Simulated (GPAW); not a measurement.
Consider NaTeH6O6F (R3).

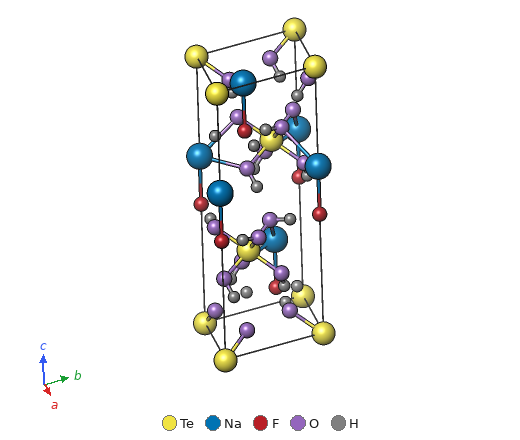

The structure (tellurium yellow, sodium blue, fluorine red, oxygen purple, hydrogen grey). Bonds to atoms that aren't drawn are left out. Some periodic images of atoms are drawn too.

```xyz
15
Lattice="3.0517 1.7619 4.4919 -3.0517 1.7619 4.4919 0.0000 -3.5238 4.4919" Properties=species:S:1:pos:R:3 pbc="T T T"
Te    0.0000    0.0000   13.4376
Na    0.0000    0.0000    8.4058
F     0.0000    0.0000    5.9813
O     2.4820    0.2452    5.5581
O    -1.4533    2.0269    5.5581
O    -1.0287   -2.2720    5.5581
O    -2.3155   -0.3074    7.8819
O     1.4240   -1.8516    7.8819
O     0.8915    2.1590    7.8819
H     1.4593    0.2047    5.6720
H    -0.9069    1.1614    5.6720
H    -0.5524   -1.3661    5.6720
H    -2.8642   -0.1076    7.0669
H     1.5253   -2.4267    7.0669
H     1.3389    2.5343    7.0669
```

Absorber: atom 4, with 1 H at 1.03 Å, 1 H at 1.72 Å and 1 Te at 1.96 Å (distorted pyramidal, site symmetry 1). Method: GPAW, LDA, full core hole (charged cell), 15-atom cell with 5.7 Å between holes, 4×4×4 k points, dipole transitions, Gaussian full width 0.9 eV up to 4 eV, rising linearly to 3.5 eV at 25 eV.

**Question.** What does the O K edge look like?

Main maxima up to 24 eV above the zero (height): 0.5 eV (1.94), 5.1 eV (1.76), 7.6 eV (2.59) and 23.2 eV (0.85). A K edge sees empty p states on the absorber. The total-energy difference plus the lowest empty eigenvalue puts the zero at 534.82 eV. One term is added: -8.83 eV, since the hole is spin-paired here and a spin-polarised one costs that much less in the free atom (computed apart). The photon energy is then 525.99 eV. The functional and the charged cell's background leave an error in such absolute values: in the free atom LDA prices this hole 4.1 eV below PBE (computed apart), and PBE is itself good to a few eV.

The O K spectrum (energy from the lowest empty level; intensity scaled to a mean of 1 over the first 20 eV; polarised curves are means over the symmetry-equivalent atoms):

| E (eV) | isotropic | ε ⊥ c | ε ∥ c |
| --- | --- | --- | --- |
| -2.0 | 0.00 | 0.00 | 0.00 |
| -0.5 | 0.07 | 0.08 | 0.06 |
| 1.0 | 0.95 | 1.01 | 0.83 |
| 2.5 | 0.00 | 0.00 | 0.00 |
| 4.0 | 0.70 | 0.74 | 0.62 |
| 5.5 | 1.67 | 1.85 | 1.31 |
| 7.0 | 2.23 | 2.55 | 1.59 |
| 8.5 | 2.19 | 2.19 | 2.19 |
| 10.0 | 1.63 | 1.83 | 1.24 |
| 11.5 | 0.94 | 1.02 | 0.76 |
| 13.0 | 0.58 | 0.59 | 0.56 |
| 14.5 | 0.40 | 0.38 | 0.42 |
| 16.0 | 0.46 | 0.46 | 0.45 |
| 17.5 | 0.57 | 0.59 | 0.54 |
| 19.0 | 0.62 | 0.64 | 0.59 |
| 20.5 | 0.66 | 0.69 | 0.61 |
| 22.0 | 0.80 | 0.84 | 0.71 |
| 23.5 | 0.85 | 0.88 | 0.78 |
| 25.0 | 0.79 | 0.79 | 0.79 |
| 26.5 | 0.73 | 0.72 | 0.75 |
| 28.0 | 0.70 | 0.70 | 0.71 |
| 29.5 | 0.69 | 0.69 | 0.69 |
| 31.0 | 0.72 | 0.71 | 0.75 |

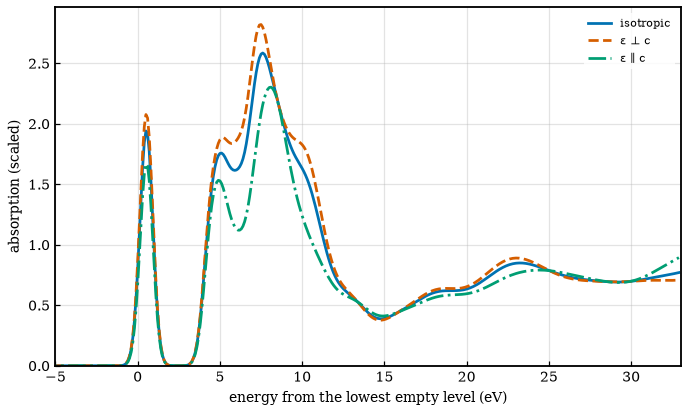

The O K edge.

The crystal has 2 inequivalent O sites and not all are shown here, while a measurement adds them all. The holes are only 5.7 Å apart, so the shape is probably not converged with cell size; no larger cell was run here. The mesh is coarse (0.32 Å⁻¹ between points), so small maxima may be mesh ripples. Lifetime broadening is put in by hand, and intensities beyond about 20 eV depend on it and on the partial waves. The structure is a computed Materials Project entry and may be a hypothetical form.

Wall times of the underlying runs (GPAW, LDA, NaTeH6O6F, 15 atoms, k-mesh 4×4×4, cutoff 500 eV), all on 4 MPI ranks of Intel Xeon Platinum 8488C (Sapphire Rapids), shared host:

| run | spectrum's k-mesh | empty bands | core hole | wall time |
| --- | --- | --- | --- | --- |
| SCF | – | – | – | 23 s |
| core-level spectrum | 4×4×4 | 89 | FCH | 66 s |

[Banner, clock and machine lines of the logs are left out without a mark of their own.]

[Logs are printed without paths, hosts, clocks, repeated set-up lines and the standing remarks that a program may print on its own settings, such as how far it seeks lower states.]

[Hosts, paths, dates, database ids (printed as entryN), source tags and the programs' standing remarks are cut or masked in the printed files.]

[Lists of maxima count a maximum above −3 eV only where it reaches 4 % of the highest in the window and stands out from its surroundings by 2 % of it (1.5 % where it reaches 55 %); shoulders and weaker maxima are passed over, and of the rest the first, up to two pre-edge ones and the few strongest are named.]
